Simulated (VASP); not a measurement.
## InSe with r2SCAN: from relaxation to properties

How well does r2SCAN reproduce what experiment finds for InSe? The cell is relaxed first, and properties follow on it. The steps: relaxing cell and atoms (r2SCAN), second relaxation, single point with fields (r2SCAN), bands along the symmetry lines (r2SCAN), density of states (r2SCAN), vibrations at Γ (r2SCAN), electric field gradients (r2SCAN) and optical spectrum (r2SCAN). The start is a cell from a database of measured crystal structures.

Method: r2SCAN; plane waves and PAW (In_d, Se), in VASP 6.6.1.

**What experiment says.**

“Indium selenide: an insight into electronic band structure and surface excitations” (2017, pmc:5469805) reports for InSe, beta polytype, hexagonal, by X-ray diffraction (single crystal grown by modified Bridgman-Stockbarger method): lattice constant a (a = b) 4.005 ± 0.004 Å; lattice constant c 16.66 ± 0.004 Å.

This is a report of a sequence of runs, with most program output left out.

The database entry behind the starting cell differs from later determinations by our own check (c about 1.7 % long), so it need not match the best structure at ambient conditions.

### Step 1. Set-up

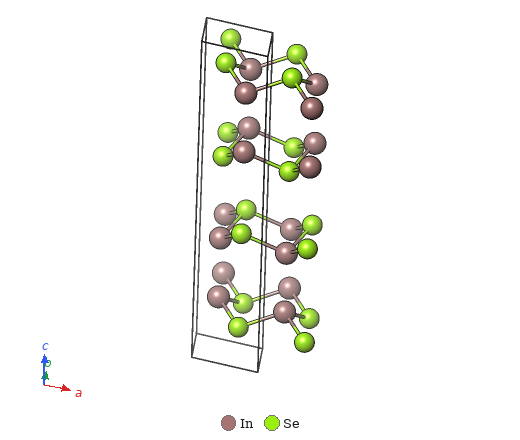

Start, viewed slightly off an axis; indium brown, selenium green. 2×2×1 cells are drawn.

Structure file:

```
In Se
1.0
     4.05000    0.00000    0.00000
    -2.02500    3.50740    0.00000
     0.00000    0.00000   16.93000
In Se
4 4
Direct
  0.33333 0.66667 0.15700
  0.66667 0.33333 0.65700
  0.33333 0.66667 0.34300
  0.66667 0.33333 0.84300
  0.33333 0.66667 0.60200
  0.66667 0.33333 0.10200
  0.33333 0.66667 0.89800
  0.66667 0.33333 0.39800
```

### Step 2. Relaxing cell and atoms (r2SCAN)

The start need not lie at this functional's minimum. ISIF = 3 frees volume, shape and positions, and EDIFFG sets the threshold on forces and stress at which the search stops. r2SCAN adds the kinetic-energy density, costs more than a GGA and is run with LASPH.

File INCAR:

```
SYSTEM = InSe
PREC = Accurate
ENCUT = 400
EDIFF = 1E-06
NELM = 100
ISMEAR = 0
SIGMA = 0.05
LREAL = .FALSE.
ALGO = Normal
METAGGA = R2SCAN
LASPH = .TRUE.
NBANDS = 47
LORBIT = 11
LWAVE = .FALSE.
LCHARG = .FALSE.
KPAR = 4
IBRION = 2
NSW = 60
ISIF = 3
EDIFFG = -0.01
```

File POSCAR:

```
InSe
1.0
    4.0500000000      0.0000000000      0.0000000000
   -2.0250000000      3.5074028853      0.0000000000
    0.0000000000      0.0000000000     16.9300000000
In Se
4 4
Direct
    0.3333333333      0.6666666667      0.1570000000
    0.6666666667      0.3333333333      0.6570000000
    0.3333333333      0.6666666667      0.3430000000
    0.6666666667      0.3333333333      0.8430000000
    0.3333333333      0.6666666667      0.6020000000
    0.6666666667      0.3333333333      0.1020000000
    0.3333333333      0.6666666667      0.8980000000
    0.6666666667      0.3333333333      0.3980000000
```

File KPOINTS:

```
Automatic mesh
0
Gamma
6 6 2
0 0 0
```

The projector-augmented-wave data sets are In_d and Se (PBE family, release 64).

Command:

```console
$ mpirun -np 4 vasp_std
```

Wall time 21 min (4 MPI ranks of Intel Xeon 6975P-C (Granite Rapids), shared host); peak memory 1.4 GiB; 69 min of CPU time.

The gap is read on the k-mesh alone, so it is an upper bound where the band edges lie off the mesh. The bonds form layers, held to each other by dispersion, which r2SCAN holds only at short range, so the spacing between them may come out too wide. The PAW data sets were made with PBE, which is usual practice but a small mismatch for other functionals. The run keeps the 24 symmetry operations of its start, so it cannot find a distortion of lower symmetry.

The steps of the relaxation:

| step | energy less that of the first step (eV) | largest force (eV/Å) | pressure (GPa) | volume (Å³) |
| --- | --- | --- | --- | --- |
| 1 | 0.0000 | 2.8853 | 5.94 | 240.49 |
| 2 | -0.9243 | 0.4199 | -4.84 | 280.93 |
| 3 | -1.2698 | 0.8925 | -2.17 | 265.54 |
| 4 | -1.5488 | 0.3311 | -1.12 | 253.63 |
| 5 | -1.5977 | 0.1652 | -0.25 | 246.82 |
| 6 | -1.6846 | 0.1899 | 0.56 | 241.91 |
| 7 | -1.6950 | 0.2027 | 1.00 | 239.44 |
| 8 | -1.7075 | 0.1679 | -0.53 | 244.73 |
| 9 | -1.7147 | 0.0404 | 0.02 | 242.74 |
| 10 | -1.7147 | 0.0431 | 0.04 | 242.67 |
| 11 | -1.7151 | 0.0295 | 0.03 | 242.82 |
| 12 | -1.7151 | 0.0362 | 0.01 | 243.03 |
| 13 | -1.7152 | 0.0335 | 0.00 | 242.94 |
| 14 | -1.7154 | 0.0296 | 0.02 | 243.01 |
| 15 | -1.7162 | 0.0176 | 0.05 | 243.23 |
| 16 | -1.7171 | 0.0061 | 0.11 | 243.67 |
| 17 | -1.7170 | 0.0489 | 0.26 | 244.53 |
| 18 | -1.7174 | 0.0246 | 0.19 | 244.06 |
| 19 | -1.7178 | 0.0192 | 0.13 | 244.46 |
| 20 | -1.7182 | 0.0087 | -0.03 | 245.65 |
| 21 | -1.7183 | 0.0022 | -0.01 | 245.64 |

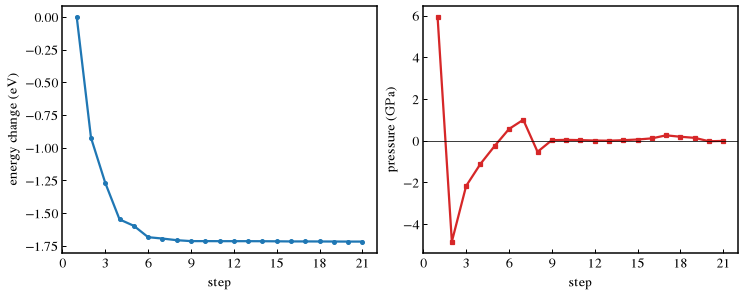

Energy and pressure along the relaxation.

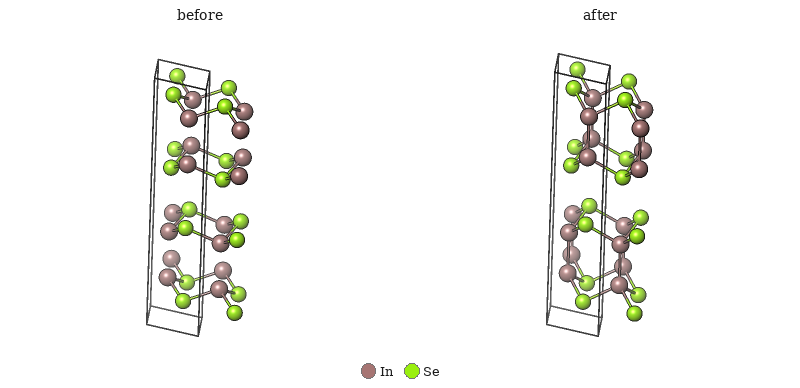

Before and after, at one scale.

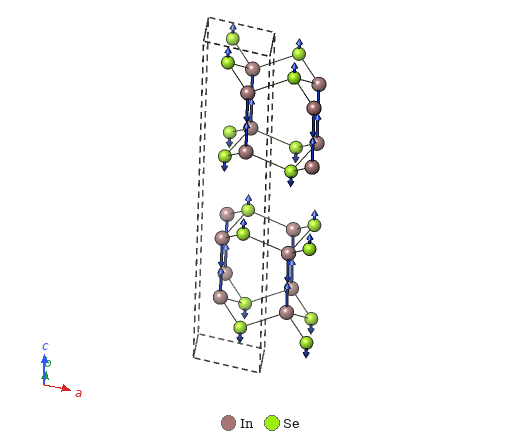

Displacements in the relaxation, exaggerated, measured against the changing cell; the longest in the cell stands for 0.21 Å. 2×2×1 cells are drawn.

| conventional cell, symmetrised | before | after | change |
| --- | --- | --- | --- |
| a (Å) | 4.050 | 4.046 | -0.1 % |
| b (Å) | 4.050 | 4.046 | -0.1 % |
| c (Å) | 16.930 | 17.330 | +2.4 % |
| volume (Å³/atom) | 30.06 | 30.71 | +2.1 % |

The atoms that moved most (Å, as changes of fractional coordinates times the final cell):

| atom | dx | dy | dz | length |
| --- | --- | --- | --- | --- |
| In3 | 0.000 | 0.000 | -0.213 | 0.213 |
| In1 | 0.000 | 0.000 | 0.213 | 0.213 |
| In2 | 0.000 | 0.000 | 0.213 | 0.213 |
| In4 | 0.000 | 0.000 | -0.213 | 0.213 |
| Se8 | 0.000 | 0.000 | 0.092 | 0.092 |
| Se6 | 0.000 | 0.000 | -0.092 | 0.092 |
| Se7 | 0.000 | 0.000 | 0.092 | 0.092 |
| Se5 | 0.000 | 0.000 | -0.092 | 0.092 |

The relaxed structure:

```
In Se
1.0
     4.04567    0.00000    0.00000
    -2.02284    3.50366    0.00000
     0.00000    0.00000   17.32960
In Se
4 4
Direct
  0.33333 0.66667 0.16929
  0.66667 0.33333 0.66929
  0.33333 0.66667 0.33071
  0.66667 0.33333 0.83071
  0.33333 0.66667 0.59668
  0.66667 0.33333 0.09668
  0.33333 0.66667 0.90332
  0.66667 0.33333 0.40332
```

Numbers from this step:

- electrons: 76
- bands: 47
- irreducible k-points: 14
- symmetry operations: 24
- free energy (TOTEN): -152.9454 eV
- Fermi energy: 3.572 eV
- pressure: -0.01292 GPa
- metallic: no
- valence top at k: 0, 0, 0
- conduction bottom at k: 0, 0, 0
- least direct gap at k: 0, 0, 0
- SCF cycles over all ionic steps: 172
- gap on the k-mesh: 0.8960 eV
- least direct gap on the k-mesh: 0.8960 eV

It ends with a largest force of 0.002 eV/Å and a pressure of -0.01 GPa. The volume lies +2.1 % from that of the database's start.

### Step 3. Second relaxation

A relaxation keeps the plane waves of the cell it began with, so it is repeated from the new cell, on a basis made for it.

INCAR is that of step 2.

File POSCAR:

```
InSe
1.0
    4.0456733163      0.0000000000      0.0000000000
   -2.0228366581      3.5036558673      0.0000000000
    0.0000000000      0.0000000000     17.3295951899
In Se
4 4
Direct
    0.3333333333      0.6666666667      0.1692908046
    0.6666666667      0.3333333333      0.6692908046
    0.3333333333      0.6666666667      0.3307091954
    0.6666666667      0.3333333333      0.8307091954
    0.3333333333      0.6666666667      0.5966798969
    0.6666666667      0.3333333333      0.0966798969
    0.3333333333      0.6666666667      0.9033201031
    0.6666666667      0.3333333333      0.4033201031
```

KPOINTS is that of step 2.

Command:

```console
$ mpirun -np 4 vasp_std
```

It took 2.5 min on 4 MPI ranks; peak memory 1.4 GiB.

Little changed from the start: no atom moved by 0.005 Å and no cell edge by 0.1 %.

Numbers from this step:

* free energy (TOTEN): -152.9485 eV
* Fermi energy: 3.574 eV
* pressure: -2.64e-4 GPa
* SCF cycles over all ionic steps: 20
* gap on the k-mesh: 0.9010 eV
* least direct gap on the k-mesh: 0.9010 eV

It ends with a largest force of 0.008 eV/Å and a pressure of 0.00 GPa. The volume moved by under 0.01 %, so the volume is settled.

### Step 4. Single point with fields (r2SCAN)

The relaxed cell gets a fresh self-consistent run, on a basis set for its own volume, to fix the density and to check the remaining stress.

Changes to INCAR since step 3:

```diff
@@ -14,7 +14,5 @@
 LWAVE = .FALSE.
-LCHARG = .FALSE.
-KPAR = 4
-IBRION = 2
-NSW = 60
-ISIF = 3
-EDIFFG = -0.01
+LCHARG = .TRUE.
+ISIF = 2
+LELF = .TRUE.
+LVHAR = .TRUE.
```

File POSCAR:

```
InSe
1.0
    4.0446722194      0.0000000000      0.0000000000
   -2.0223361096      3.5027888919      0.0000000000
    0.0000000000      0.0000000000     17.3387310529
In Se
4 4
Direct
    0.3333333333      0.6666666667      0.1692873167
    0.6666666667      0.3333333333      0.6692873167
    0.3333333333      0.6666666667      0.3307126833
    0.6666666667      0.3333333333      0.8307126833
    0.3333333333      0.6666666667      0.5966781567
    0.6666666667      0.3333333333      0.0966781567
    0.3333333333      0.6666666667      0.9033218433
    0.6666666667      0.3333333333      0.4033218433
```

KPOINTS is that of step 3.

Command:

```console
$ mpirun -np 4 vasp_std
```

It took 91 s on 4 MPI ranks; peak memory 0.79 GiB; 4.7 min of CPU time.

Numbers from this step:

| Property | Result |
| --- | --- |
| SCF cycles | 15 |
| bands | 48 |
| pressure | 0.002189 GPa |
| gap on the k-mesh | 0.9007 eV |
| least direct gap on the k-mesh | 0.9007 eV |

Valence electrons inside each PAW sphere by angular momentum. Sphere charges, by row:

| atom | s (e) | p (e) | d (e) | tot (e) |
| --- | --- | --- | --- | --- |
| In1 | 0.848 | 0.689 | 9.884 | 11.42 |
| In2 | 0.848 | 0.689 | 9.884 | 11.42 |
| In3 | 0.848 | 0.689 | 9.884 | 11.42 |
| In4 | 0.848 | 0.689 | 9.884 | 11.42 |
| Se5 | 1.466 | 2.387 | 0.022 | 3.874 |
| Se6 | 1.466 | 2.387 | 0.022 | 3.874 |
| Se7 | 1.466 | 2.387 | 0.022 | 3.874 |
| Se8 | 1.466 | 2.387 | 0.022 | 3.874 |

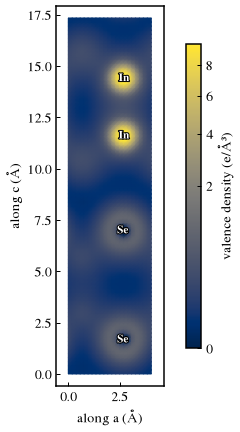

Valence density in the ac plane at fractional y = 0.333, with atoms of In and Se within 0.2 Å of it. It is the smooth field of the valence electrons, not physical close to the nuclei. The colour scale is stretched toward low values.

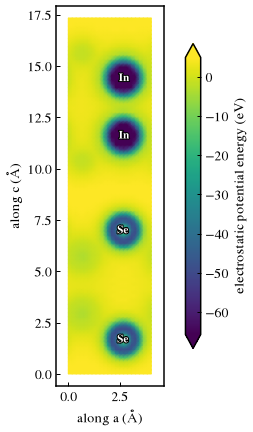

Electrostatic potential energy in the ac plane at fractional y = 0.333, with atoms of In and Se within 0.2 Å of it. With pseudopotentials it is smooth inside the atoms' cores, unlike the true potential.

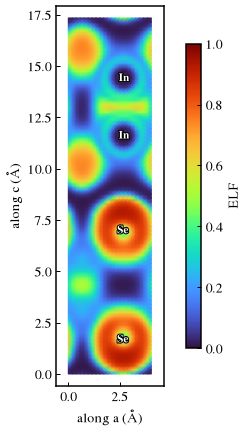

ELF in the ac plane at fractional y = 0.333, with atoms of In and Se within 0.2 Å of it. It is the smooth field of the valence electrons, not physical close to the nuclei.

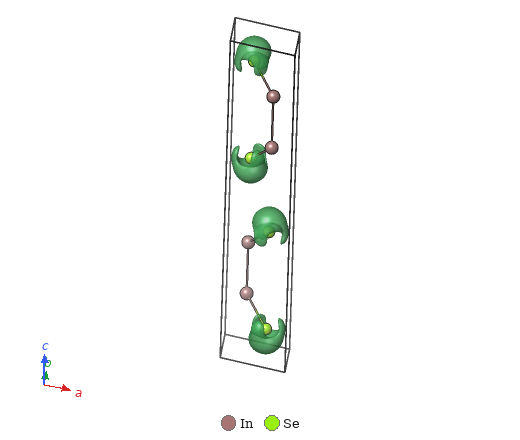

Surface of ELF = 0.85.

In this run the pressure is 0.00 GPa, small enough to go on.

### Step 5. Bands along the symmetry lines (r2SCAN)

The mesh alone shows little of the dispersion and can miss band extrema, so KPOINTS_OPT adds a path through the symmetry points after the self-consistent cycle.

File INCAR:

```
SYSTEM = InSe
PREC = Accurate
ENCUT = 400
EDIFF = 1E-06
NELM = 100
ISMEAR = 0
SIGMA = 0.05
LREAL = .FALSE.
ALGO = Normal
METAGGA = R2SCAN
LASPH = .TRUE.
NBANDS = 59
LORBIT = 11
LWAVE = .FALSE.
LCHARG = .FALSE.
KPAR = 4
```

POSCAR is that of step 4.

KPOINTS is that of step 4.

File KPOINTS_OPT:

```
Line mode
12
Line-mode
Reciprocal
  0.00000000   0.00000000   0.00000000 GAMMA
  0.50000000   0.00000000   0.00000000 M

  0.50000000   0.00000000   0.00000000 M
  0.33333333   0.33333333   0.00000000 K

  0.33333333   0.33333333   0.00000000 K
  0.00000000   0.00000000   0.00000000 GAMMA

  0.00000000   0.00000000   0.00000000 GAMMA
  0.00000000   0.00000000   0.50000000 A

  0.00000000   0.00000000   0.50000000 A
  0.50000000   0.00000000   0.50000000 L

  0.50000000   0.00000000   0.50000000 L
  0.33333333   0.33333333   0.50000000 H

  0.33333333   0.33333333   0.50000000 H
  0.00000000   0.00000000   0.50000000 A

  0.50000000   0.00000000   0.50000000 L
  0.50000000   0.00000000   0.00000000 M

  0.33333333   0.33333333   0.00000000 K
  0.33333333   0.33333333   0.50000000 H
```

Command:

```console
$ mpirun -np 4 vasp_std
```

Wall time 9.8 min (4 MPI ranks); peak memory 1.7 GiB; 32 min of CPU time.

Spin-orbit coupling is off here; with elements this heavy it splits and shifts levels by tenths of an eV or more.

This step gave:

```
SCF cycles                        : 14
bands                             : 59
Fermi energy                      : 3.529 eV
pressure                          : 0.02112 GPa
least gap on mesh and path        : 0.9006 eV
least direct gap on mesh and path : 0.9006 eV
```

The electronic bands at the labelled points (eV, zero at the valence-band top; v1 is the highest filled band, c1 the lowest empty one):

| point | v4 | v3 | v2 | v1 | c1 | c2 | c3 | c4 |
| --- | --- | --- | --- | --- | --- | --- | --- | --- |
| Γ | -1.23 | -1.15 | -1.15 | 0.00 | 0.90 | 1.89 | 2.57 | 2.60 |
| M | -2.07 | -2.07 | -1.84 | -1.37 | 1.67 | 1.69 | 2.19 | 2.31 |
| K | -2.04 | -2.04 | -1.69 | -1.69 | 1.97 | 2.39 | 2.89 | 2.89 |
| Γ | -1.23 | -1.15 | -1.15 | 0.00 | 0.90 | 1.89 | 2.57 | 2.60 |
| A | -1.17 | -1.17 | -0.69 | -0.69 | 1.50 | 1.50 | 2.59 | 2.59 |
| L | -2.13 | -2.13 | -1.60 | -1.60 | 1.88 | 1.88 | 2.02 | 2.02 |
| H | -2.20 | -2.20 | -1.59 | -1.59 | 2.16 | 2.16 | 2.80 | 2.80 |
| A | -1.17 | -1.17 | -0.69 | -0.69 | 1.50 | 1.50 | 2.59 | 2.59 |
| jump to L | -2.13 | -2.13 | -1.60 | -1.60 | 1.88 | 1.88 | 2.02 | 2.02 |
| M | -2.07 | -2.07 | -1.84 | -1.37 | 1.67 | 1.69 | 2.19 | 2.31 |
| jump to K | -2.04 | -2.04 | -1.69 | -1.69 | 1.97 | 2.39 | 2.89 | 2.89 |
| H | -2.20 | -2.20 | -1.59 | -1.59 | 2.16 | 2.16 | 2.80 | 2.80 |

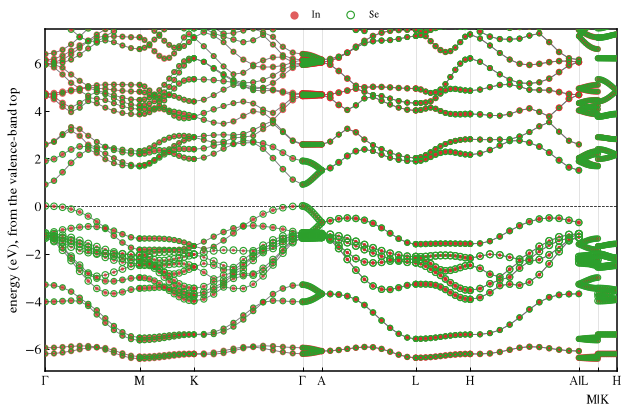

Electronic bands along the path; dots are coloured as in the legend, and their area grows with the weight.

The path finds the gap of the mesh within 0.02 eV, so the mesh comes close to both band edges.

### Step 6. Density of states (r2SCAN)

Here the states are counted by energy and projected on the atoms. The mesh is finer than in the run before.

Changes to INCAR since step 5:

```diff
@@ -5,3 +5,3 @@
 NELM = 100
-ISMEAR = 0
+ISMEAR = -5
 SIGMA = 0.05
@@ -16 +16,2 @@
 KPAR = 4
+NEDOS = 2001
```

POSCAR is that of step 5.

File KPOINTS:

```
Automatic mesh
0
Gamma
9 9 2
0 0 0
```

Command:

```console
$ mpirun -np 4 vasp_std
```

Elapsed: 2.5 min, on 4 MPI ranks; peak memory 1.6 GiB.

Numbers from this step:

```
irreducible k-points           : 24
free energy (TOTEN)            : -152.9572 eV
Fermi energy                   : 3.325 eV
pressure                       : 0.007083 GPa
gap on the k-mesh              : 0.9009 eV
least direct gap on the k-mesh : 0.9009 eV
```

The density of states has structure finer than the step of the table below, so its rows give means over 1 eV, whole bins alone (the curve runs from -12.0 to 4.32 eV). Peaks (eV: height): total -6.2: 11.7, -5.9: 10.7, -2.1: 13.7, 2.4: 10.3; Se p -5.4: 1.88, -3.4: 2.70, -2.1: 6.18, 2.4: 2.13; In p -3.4: 1.11, -2.5: 1.12, -2.1: 1.22, 4.1: 2.10; In s -6.2: 5.13, -5.9: 4.13, -5.4: 2.14, 2.5: 2.13; Se s -5.9: 0.817, -4.0: 0.120, 2.4: 0.249, 4.1: 0.260.

States under -12.0 eV and over 4.3 eV are left out. Density of states against energy, zero at the valence-band top; means over each step; values in states/eV/cell:

| energy (eV) | total | Se p | In p | In s | Se s | Se d |
| --- | --- | --- | --- | --- | --- | --- |
| -7 | 0 | 0 | 0 | 0 | 0 | 0 |
| -6 | 4.23 | 0.557 | 0.0872 | 1.71 | 0.176 | 0.0143 |
| -5 | 2.67 | 0.680 | 0.112 | 0.742 | 0.0600 | 0.0129 |
| -4 | 1.97 | 0.565 | 0.138 | 0.304 | 0.0749 | 0.00455 |
| -3 | 6.61 | 2.43 | 0.779 | 0.118 | 0.0440 | 0.0163 |
| -2 | 8.65 | 3.79 | 0.877 | 0.115 | 0.0463 | 0.0220 |
| -1 | 3.61 | 1.33 | 0.568 | 0.154 | 0.0105 | 0.00430 |
| 0 | 0.313 | 0.133 | 0.0387 | 0.00945 | 0.00145 | 9.7e-5 |
| 1 | 0.0226 | 0.00496 | 3.3e-4 | 0.00585 | 0.00248 | 4.7e-5 |
| 2 | 4.28 | 0.820 | 0.298 | 0.714 | 0.117 | 0.0622 |
| 3 | 3.72 | 0.694 | 0.347 | 0.790 | 0.0832 | 0.0736 |

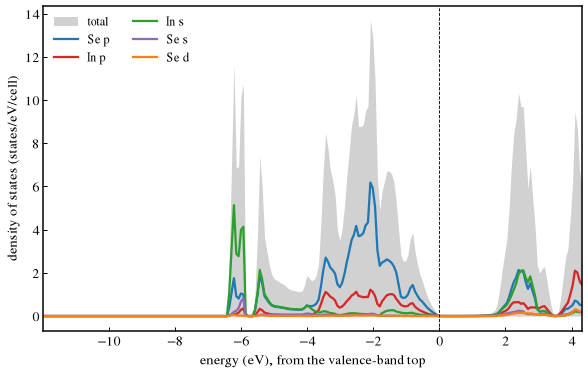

Density of states, plotted against energy.

The gap on this mesh is 0.90 eV. In the top eV of the valence band the largest shares in the PAW spheres are Se p 38 % and In p 15 %; in the lowest eV of the conduction band, Se p 18 %, In s 17 % and In p 6 %. The rest lies in smaller channels or between the spheres.

### Step 7. Vibrations at Γ (r2SCAN)

Zone-centre modes test whether the atoms sit at a minimum within this cell. IBRION = 6 takes the force constants from differences of forces between displaced cells, so the forces must be tight.

File INCAR:

```
SYSTEM = InSe
PREC = Accurate
ENCUT = 400
EDIFF = 1E-08
NELM = 100
ISMEAR = 0
SIGMA = 0.05
LREAL = .FALSE.
ALGO = Normal
METAGGA = R2SCAN
LASPH = .TRUE.
NBANDS = 47
LORBIT = 11
LWAVE = .FALSE.
LCHARG = .FALSE.
KPAR = 4
IBRION = 6
NFREE = 2
POTIM = 0.015
ISIF = 2
NSW = 1
```

POSCAR is that of step 6.

File KPOINTS:

```
Automatic mesh
0
Gamma
6 6 2
0 0 0
```

Command:

```console
$ mpirun -np 4 vasp_std
```

The job ended after 18 min (4 MPI ranks; peak memory 2.4 GiB; 64 min of CPU time).

The last energy, forces, stress and levels in OUTCAR belong to the last displaced cell, not to the cell of POSCAR.

This step gave:

- bands: 47
- irreducible k-points: 14
- pressure of the cell: -8.82e-4 GPa
- largest force of the cell: 0.007558 eV/Å

Transverse limit, no LO-TO splitting. The modes at Γ (shares of kinetic energy by element, %):

| mode | frequency (cm⁻¹) | symmetry | In % | Se % |
| --- | --- | --- | --- | --- |
| 1 | -0.4 | acoustic | 59 | 41 |
| 2 | -0.4 | acoustic | 59 | 41 |
| 3 | -0.2 | acoustic | 59 | 41 |
| 4 | 5.9 | E2g | 60 | 40 |
| 5 | 5.9 | E2g | 60 | 40 |
| 6 | 25.8 | Bg | 60 | 40 |
| 7 | 36.6 | E2u | 62 | 38 |
| 8 | 36.6 | E2u | 62 | 38 |
| 9 | 38.4 | E1g | 62 | 38 |
| 10 | 38.4 | E1g | 62 | 38 |
| 11 | 105.9 | Bu | 30 | 70 |
| 12 | 109.5 | A1g | 31 | 69 |
| 13 | 169.6 | E2u | 38 | 62 |
| 14 | 169.6 | E2u | 38 | 62 |
| 15 | 169.7 | E1g | 38 | 62 |
| 16 | 169.7 | E1g | 38 | 62 |
| 17 | 173.3 | E1u | 41 | 59 |
| 18 | 173.3 | E1u | 41 | 59 |
| 19 | 173.6 | E2g | 40 | 60 |
| 20 | 173.6 | E2g | 40 | 60 |
| 21 | 189.6 | A2u | 41 | 59 |
| 22 | 198.5 | Bg | 40 | 60 |
| 23 | 225.6 | A1g | 69 | 31 |
| 24 | 225.7 | Bu | 70 | 30 |

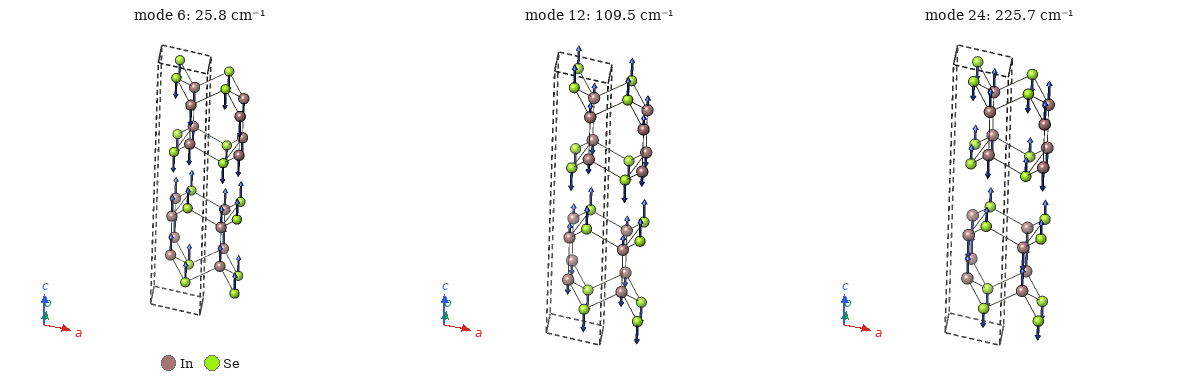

Displacement patterns of modes 6, 12 and 24 at Γ; arrows are exaggerated. 2×2×1 cells are drawn.

The three acoustic modes lie within 0.4 cm⁻¹ of zero, and all others are real. By the characters of their eigenvectors the optical modes sort into (cm⁻¹) Raman active: E1g 38, A1g 110, E1g 170, E2g 174, A1g 226; infrared active: E1u 173, A2u 190; silent: Bg 26, E2u 37, Bu 106, E2u 170, Bg 199, Bu 226. B labels carry no number here, since it depends on the setting of the axes. With a centre of inversion no mode is active in both.

[end of part 1 of 2]

[Lines on the potential files, build, host, timing and source positions are cut from VASP's logs without a mark.]

[Logs are printed without paths, hosts, clocks, repeated set-up lines and the standing remarks that a program may print on its own settings, such as how far it seeks lower states.]

[Hosts, paths, dates, database ids (printed as entryN), source tags and the programs' standing remarks are cut or masked in the printed files.]

[A measured line is paired with the nearest computed mode of its activity, which favours agreement.]

[In band tables of VASP the shares of atoms and orbitals are scaled to a sum of 1 inside the atoms' spheres.]
